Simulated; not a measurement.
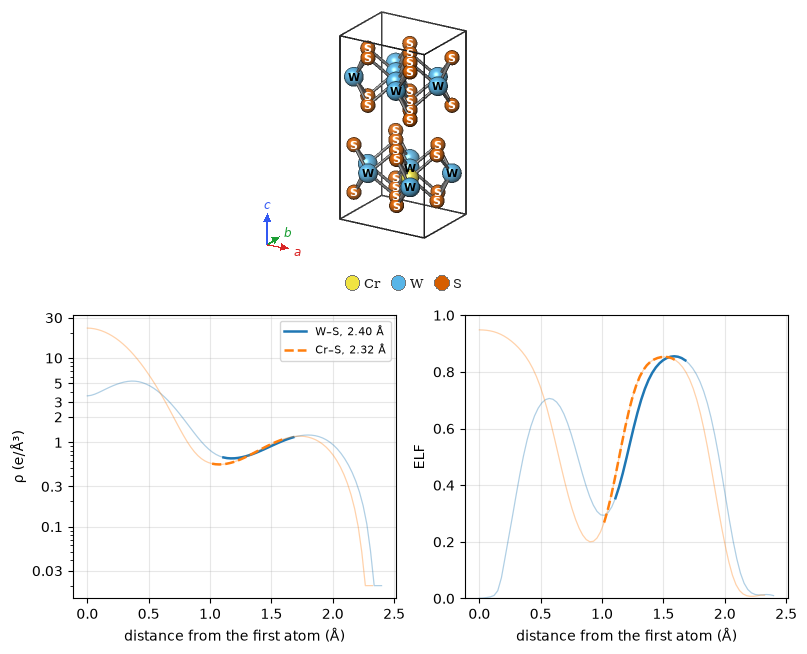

CrW₁₃S₂₈ (cell with a defect). Valence charge density (pseudo) and electron localisation function along straight lines between neighbouring atoms. Thin, pale parts lie inside the atomic spheres. The structure is drawn too.

The program warned that a starting moment wasn't kept; spin-polarised, but the moments vanished.

Computed with an electronic-structure code, DFT PBE+D3(BJ), scalar-relativistic, plane waves, PAW.

Core electrons are frozen (PAW), and the valence fields are smoothed inside the atomic spheres.

**What can be read from the curves?**

W–S (2.40 Å): ρ is about 0.65 e/Å³ halfway; the ELF peaks at about 0.85 in the valence shell of S, 0.8 Å from its nucleus, and is about 0.50 at the midpoint.
Cr–S (2.32 Å): ρ is about 0.57 e/Å³ halfway; the ELF peaks at about 0.85 in the valence shell of S, 0.8 Å from its nucleus, and is about 0.55 at the midpoint.

Time and hardware: the PBE+D3(BJ) relaxation behind this (42 atoms in its input) took 2.3 min on 8 threads of Intel Xeon Platinum 8488C (Sapphire Rapids), with a peak memory of 6.5 GiB. The host was shared with other jobs. The program was a development build.
